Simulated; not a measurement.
# AlH₄ (doublet): correlated methods under varied settings at distance Al1–H5 = 5.540 Å

What do other methods and options give for AlH₄ (doublet) at this geometry, and how long do they take?

Program: an electronic-structure code, Gaussian basis. Level of theory: the settings change from run to run. These are calculated values, not measurements.

32 further runs of the same task are left out: 8 for a known fault of the program, 2 for a mislabelled method, 17 that didn't finish, 5 set aside as unsound or not needed.

## (1) The system

The geometry derives from a PBE0/def2-TZVP stationary point (not a proven minimum). One bond is set to the value named and the two fragments are kept rigid.

5 atoms, charge 0, spin multiplicity 2.

Atoms are counted from 1 here; the program's logs count them from 0.

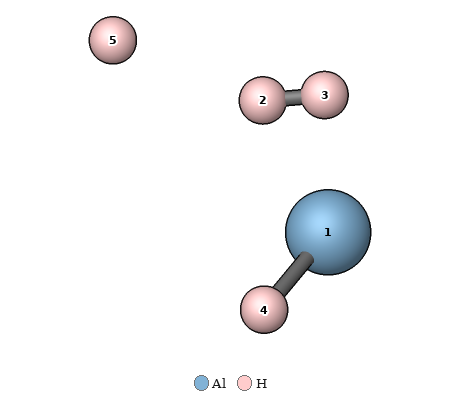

The structure; aluminium light blue, hydrogen pink; atoms are numbered from 1 in the order of the file.

Geometry (Å):

```xyz
5
AlH4
Al   -0.12394    0.11105   -0.12742
H     0.38464    0.11271    1.99112
H    -0.38114    0.10200    1.96173
H     0.66922    1.49422   -0.18345
H     2.64515   -4.68169   -0.35841
```

## (2) MP2 on UHF/6-31G

File in.yaml:

```yaml
crystal:
  periodic: [false, false, false]
  atoms:
    - {symbol: Al, position_ang: [-0.123945, 0.111053, -0.127423]}
    - {symbol: H, position_ang: [0.384644, 0.112708, 1.991117]}
    - {symbol: H, position_ang: [-0.381144, 0.102000, 1.961734]}
    - {symbol: H, position_ang: [0.669223, 1.494216, -0.183452]}
    - {symbol: H, position_ang: [2.645147, -4.681689, -0.358408]}
basis:
  gaussian: {orbitals: 6-31G}
magnetization: {spin_polarized: true, initial_magnetization: 1}
correlation: {method: mp2, electrons: outside_noble_gas}
accuracy: high
scf: {lower_state_search: light}
```

Launch:

```console
> dft run in.yaml --threads 1 --pin off --events-out ev --progress --plain --max-ram 2393MiB
```

The program printed:

```text
Functional definition: HF
  name "HF"
  cite "Fock, Z. Phys. 61, 126 (1930) doi:10.1007/BF01340294"
  parent pbe
  exchange = exact_x
  correlation = 0
460 factors; integrals over basis functions are off by at most 4.6e-9 eV
mean field evaluation 1: about -6633.2168 eV, gradient 1.0e1 eV
mean field evaluation 2: about -6633.2163 eV, gradient 1.0e1 eV
mean field evaluation 4: about -6633.7619 eV, gradient 8.1e0 eV
mean field evaluation 8: about -6635.6670 eV, gradient 6.3e0 eV
mean field evaluation 16: about -6640.3161 eV, gradient 1.3e-5 eV
mean field evaluation 32: about -6640.1546 eV, gradient 1.7e0 eV
mean field evaluation 64: about -6635.5807 eV, gradient 4.8e0 eV
mean field evaluation 96: about -6640.2716 eV, gradient 5.9e-1 eV
mean field -6640.31672131 eV, -244.0271385398 hartree, gradient 4.8e-8 eV, S^2 1.044668; 13 other end points of the search recorded, 0 dependent functions left out
5 core orbitals not correlated: weight in the atoms' cores, before any rotation towards them, 1.000 or more for the frozen orbitals, at most 0.000 for the correlated occupied ones
reference -6640.31672131 eV, -244.0271385398 hartree; 4, 3 occupied and 12, 13 virtual orbitals, 460 factors
second order -1.16997957 eV of doubles, -0.00000000 eV of singles
Total energy: -6641.48670088 eV, -244.0701344961 hartree
```

It took 0.3 s on 1 thread of Arm Neoverse V2, shared host.

From the report: ⟨S²⟩ of the determinant 1.045 (pure doublet: 0.75).

## (3) CISDT/6-31G

Edit in.yaml of step 2 so:

```diff
@@ -10,5 +10,5 @@
   gaussian: {orbitals: 6-31G}
-magnetization: {spin_polarized: true, initial_magnetization: 1}
-correlation: {method: mp2, electrons: outside_noble_gas}
-accuracy: high
-scf: {lower_state_search: light}
+magnetization: {spin_polarized: false, initial_magnetization: 1}
+hamiltonian: {pseudopotentials: {relativity: scalar}}
+correlation: {active_space: {ras: {orbitals: [3, 1, 12], electrons: 7, max_holes: 3, max_particles: 3}, fixed_orbitals: true}}
+output: {forces: true}
```

Launched as before.

The program printed, shortened:

```text
Functional definition: HF
  name "HF"
  cite "Fock, Z. Phys. 61, 126 (1930) doi:10.1007/BF01340294"
  parent pbe
[...]
266 factors; integrals over basis functions are off by at most 1.1e-3 eV
[...]
mean field -6651.06694512 eV, -244.4222019779 hartree, gradient 2.9e-6 eV, S^2 0.750000; 2 other end points of the search recorded, 0 dependent functions left out
reference -6651.06694512 eV, -244.4222019779 hartree; 9, 8 occupied and 12, 13 virtual orbitals, 266 factors
state -6652.93046335 eV, -244.4906850098 hartree
[...]
Total energy: -6652.93046335 eV, -244.4906850098 hartree
Relativity: scalar
Atom 0 at    -0.123945     0.111053    -0.127423 Å, force    -1.018219    -1.294630    -1.766878 eV/Å
Atom 1 at     0.384644     0.112708     1.991117 Å, force    -0.607814     0.360102     0.749682 eV/Å
Atom 2 at    -0.381144     0.102000     1.961734 Å, force     0.874888    -0.101446     0.657100 eV/Å
Atom 3 at     0.669223     1.494216    -0.183452 Å, force     0.751581     1.035072     0.359997 eV/Å
Atom 4 at     2.645147    -4.681689    -0.358408 Å, force    -0.000435     0.000902     0.000099 eV/Å
Dipole moment:     0.101472     0.088939     0.347986 e Å
```

Run time: 0.66 s. Hardware: 1 thread of Arm Neoverse V2, shared host.

From the report: 40,332 determinants.

## (4) CISD/def2-TZVP

File in.yaml:

```yaml
crystal:
  periodic: [false, false, false]
  atoms:
    - {symbol: Al, position_ang: [-0.123945, 0.111053, -0.127423]}
    - {symbol: H, position_ang: [0.384644, 0.112708, 1.991117]}
    - {symbol: H, position_ang: [-0.381144, 0.102000, 1.961734]}
    - {symbol: H, position_ang: [0.669223, 1.494216, -0.183452]}
    - {symbol: H, position_ang: [2.645147, -4.681689, -0.358408]}
basis:
  gaussian: {orbitals: def2-TZVP, fitting: {mean_field: def2-universal-jkfit}}
magnetization: {spin_polarized: false, initial_magnetization: 1}
hamiltonian: {pseudopotentials: {relativity: none}}
correlation: {active_space: {ras: {orbitals: [3, 1, 52], electrons: 7, max_holes: 2, max_particles: 2}, fixed_orbitals: true}}
```

Same command.

The program printed:

```text
Functional definition: HF
  name "HF"
  cite "Fock, Z. Phys. 61, 126 (1930) doi:10.1007/BF01340294"
  parent pbe
  exchange = exact_x
  correlation = 0
200 factors; integrals over basis functions are off by at most 1.5e0 eV
mean field evaluation 1: about -6634.9098 eV, gradient 1.4e1 eV
mean field evaluation 2: about -6628.1538 eV, gradient 1.8e1 eV
mean field evaluation 4: about -6641.3211 eV, gradient 4.0e0 eV
mean field evaluation 8: about -6641.5267 eV, gradient 2.1e-1 eV
mean field -6641.52727589 eV, -244.0716256000 hartree, gradient 6.7e-7 eV, S^2 0.750000; 2 other end points of the search recorded, 0 dependent functions left out
reference -6641.52727589 eV, -244.0716256000 hartree; 9, 8 occupied and 52, 53 virtual orbitals, 200 factors
state -6644.60561403 eV, -244.1847524402 hartree
Total energy: -6644.60561403 eV, -244.1847524402 hartree
```

Run time: 2 s. Hardware: 1 thread of Arm Neoverse V2, shared host.

From the report: 65,576 determinants.

## (5) CCSD(T) on ROHF/6-31G

File in.yaml:

```yaml
crystal:
  periodic: [false, false, false]
  atoms:
    - {symbol: Al, position_ang: [-0.123945, 0.111053, -0.127423]}
    - {symbol: H, position_ang: [0.384644, 0.112708, 1.991117]}
    - {symbol: H, position_ang: [-0.381144, 0.102000, 1.961734]}
    - {symbol: H, position_ang: [0.669223, 1.494216, -0.183452]}
    - {symbol: H, position_ang: [2.645147, -4.681689, -0.358408]}
basis:
  gaussian: {orbitals: 6-31G}
magnetization: {spin_polarized: false, initial_magnetization: 1}
hamiltonian: {pseudopotentials: {relativity: scalar}}
correlation: {method: ccsd_t, electrons: outside_noble_gas}
output: {forces: true}
```

The command is unchanged.

The program printed, shortened:

```text
Functional definition: HF
  name "HF"
  cite "Fock, Z. Phys. 61, 126 (1930) doi:10.1007/BF01340294"
  parent pbe
[...]
266 factors; integrals over basis functions are off by at most 1.1e-3 eV
[...]
mean field -6651.06694512 eV, -244.4222019779 hartree, gradient 2.9e-6 eV, S^2 0.750000; 2 other end points of the search recorded, 0 dependent functions left out
[...]
5 core orbitals not correlated: weight in the atoms' cores, before any rotation towards them, 1.000 or more for the frozen orbitals, at most 0.000 for the correlated occupied ones
reference -6651.06694512 eV, -244.4222019779 hartree; 4, 3 occupied and 12, 13 virtual orbitals, 266 factors
second order -1.28989509 eV of doubles, -0.00000514 eV of singles
cycle   1  -1.68510137 eV  change   -4.0e-1 eV  update   6.6e-2
[...]
cycle  15  -1.92928747 eV  change   -1.1e-6 eV  update   2.3e-6
perturbative correction -0.01289196 eV, -0.0004737710 hartree
[...]
Total energy: -6653.00912455 eV, -244.4935757555 hartree
Relativity: scalar
Atom 0 at    -0.123945     0.111053    -0.127423 Å, force    -1.028323    -1.319492    -1.769256 eV/Å
Atom 1 at     0.384644     0.112708     1.991117 Å, force    -0.544045     0.355122     0.751199 eV/Å
Atom 2 at    -0.381144     0.102000     1.961734 Å, force     0.808431    -0.098843     0.662725 eV/Å
Atom 3 at     0.669223     1.494216    -0.183452 Å, force     0.764372     1.062313     0.355232 eV/Å
Atom 4 at     2.645147    -4.681689    -0.358408 Å, force    -0.000435     0.000900     0.000099 eV/Å
Dipole moment:     0.095965     0.080806     0.345791 e Å
```

Run time: 0.51 s. Hardware: 1 thread of Arm Neoverse V2, shared host.

From the report: correlation -1.9422 eV; T1 0.011; largest double amplitude 0.11.

## (6) CCSD(T) on ROHF/def2-SVPD

Edit in.yaml of step 5 so:

```diff
@@ -9,6 +9,6 @@
 basis:
-  gaussian: {orbitals: 6-31G}
+  gaussian: {orbitals: def2-SVPD}
 magnetization: {spin_polarized: false, initial_magnetization: 1}
-hamiltonian: {pseudopotentials: {relativity: scalar}}
 correlation: {method: ccsd_t, electrons: outside_noble_gas}
+accuracy: high
 output: {forces: true}
```

The command is unchanged.

The program printed, shortened:

```text
Functional definition: HF
  name "HF"
  cite "Fock, Z. Phys. 61, 126 (1930) doi:10.1007/BF01340294"
  parent pbe
[...]
1043 factors; integrals over basis functions are off by at most 3.6e-9 eV
[...]
mean field -6639.16179145 eV, -243.9846956502 hartree, gradient 4.2e-8 eV, S^2 0.750000; 2 other end points of the search recorded, 0 dependent functions left out
[...]
5 core orbitals not correlated: weight in the atoms' cores, before any rotation towards them, 1.000 or more for the frozen orbitals, at most 0.000 for the correlated occupied ones
reference -6639.16179145 eV, -243.9846956502 hartree; 4, 3 occupied and 47, 48 virtual orbitals, 1043 factors
second order -2.32834629 eV of doubles, -0.00001155 eV of singles
cycle   1  -2.86185126 eV  change   -5.3e-1 eV  update   7.0e-2
[...]
cycle  35  -3.12590630 eV  change   2.6e-10 eV  update  7.4e-10
perturbative correction -0.05014119 eV, -0.0018426547 hartree
[...]
Total energy: -6642.33783894 eV, -244.1014132427 hartree
Atom 0 at    -0.123945     0.111053    -0.127423 Å, force    -0.633386    -0.750857    -1.211975 eV/Å
Atom 1 at     0.384644     0.112708     1.991117 Å, force     0.011649     0.322871     0.465587 eV/Å
Atom 2 at    -0.381144     0.102000     1.961734 Å, force     0.212682    -0.062622     0.364298 eV/Å
Atom 3 at     0.669223     1.494216    -0.183452 Å, force     0.410614     0.488554     0.381989 eV/Å
Atom 4 at     2.645147    -4.681689    -0.358408 Å, force    -0.001558     0.002054     0.000101 eV/Å
Dipole moment:     0.047447     0.011915     0.322514 e Å
```

Run time: 12 s. Hardware: 1 thread of Arm Neoverse V2, shared host; peak memory 0.36 GiB.

From the report: correlation -3.1760 eV; T1 0.013; largest double amplitude 0.11.

## (7) CCSDT(Q) on ROHF/6-31G

Edit in.yaml of step 6 so:

```diff
@@ -9,6 +9,5 @@
 basis:
-  gaussian: {orbitals: def2-SVPD}
+  gaussian: {orbitals: 6-31G}
 magnetization: {spin_polarized: false, initial_magnetization: 1}
-correlation: {method: ccsd_t, electrons: outside_noble_gas}
-accuracy: high
+correlation: {method: ccsdt_q, electrons: all, diis_vectors: 2}
 output: {forces: true}
```

Same command.

The program printed, shortened:

```text
Functional definition: HF
  name "HF"
  cite "Fock, Z. Phys. 61, 126 (1930) doi:10.1007/BF01340294"
  parent pbe
[...]
443 factors; integrals over basis functions are off by at most 9.3e-8 eV
[...]
mean field -6640.27162105 eV, -244.0254811359 hartree, gradient 3.1e-6 eV, S^2 0.750000; 2 other end points of the search recorded, 0 dependent functions left out
[...]
reference -6640.27162105 eV, -244.0254811359 hartree; 9, 8 occupied and 12, 13 virtual orbitals, 443 factors
second order -1.37864865 eV of doubles, -0.00000521 eV of singles
cycle   1  -1.76825826 eV  change   -3.9e-1 eV  update   6.7e-2
[...]
cycle  22  -2.03214009 eV  change    3.1e-8 eV  update   1.7e-6
perturbative correction -0.00115236 eV, -0.0000423484 hartree
[...]
Total energy: -6642.30491350 eV, -244.1002032551 hartree
Atom 0 at    -0.123945     0.111053    -0.127423 Å, force    -1.032064    -1.322525    -1.765166 eV/Å
Atom 1 at     0.384644     0.112708     1.991117 Å, force    -0.540387     0.358024     0.751205 eV/Å
Atom 2 at    -0.381144     0.102000     1.961734 Å, force     0.805547    -0.101383     0.658153 eV/Å
Atom 3 at     0.669223     1.494216    -0.183452 Å, force     0.767379     1.064918     0.355706 eV/Å
Atom 4 at     2.645147    -4.681689    -0.358408 Å, force    -0.000474     0.000966     0.000102 eV/Å
Dipole moment:     0.097820     0.082965     0.347778 e Å
```

Wall time 53 s (1 thread of Arm Neoverse V2, shared host); peak memory 0.87 GiB.

From the report: correlation -2.0333 eV; T1 0.007; largest double amplitude 0.11.

## (8) The runs in one table

Where basis and cores are those of an earlier FCI/6-31G run (-6642.2200 eV), and the state is the same kind, the miss against it is given.

| level | correlated | functions | energy (eV) | from FCI (meV) | time |
| --- | --- | --- | --- | --- | --- |
| MP2 on UHF/6-31G | outside noble gas | 21 | -6641.4867 | 733.3 | 0.3 s |
| CISDT/6-31G (relativity set) | outside noble gas | 21 | -6652.9305 |  | 0.66 s |
| CISD/def2-TZVP | outside noble gas | 61 | -6644.6056 |  | 2 s |
| CCSD(T) on ROHF/6-31G (relativity set) | outside noble gas | 21 | -6653.0091 |  | 0.51 s |
| CCSD(T) on ROHF/def2-SVPD | outside noble gas | 56 | -6642.3378 |  | 12 s |
| CCSDT(Q) on ROHF/6-31G | all | 21 | -6642.3049 |  | 53 s |

## (9) Results

| quantity | value |
| --- | --- |
| runs | 6 |
| quickest | MP2 on UHF/6-31G, 0.3 s |
| slowest | CCSDT(Q) on ROHF/6-31G, 53 s |

**Reading.** Total energies in different bases, with other cores or another treatment of relativity can't be set against each other. CCSDT(Q) on ROHF/6-31G took 177 times as long as MP2 on UHF/6-31G; the jobs differ in more than the method.
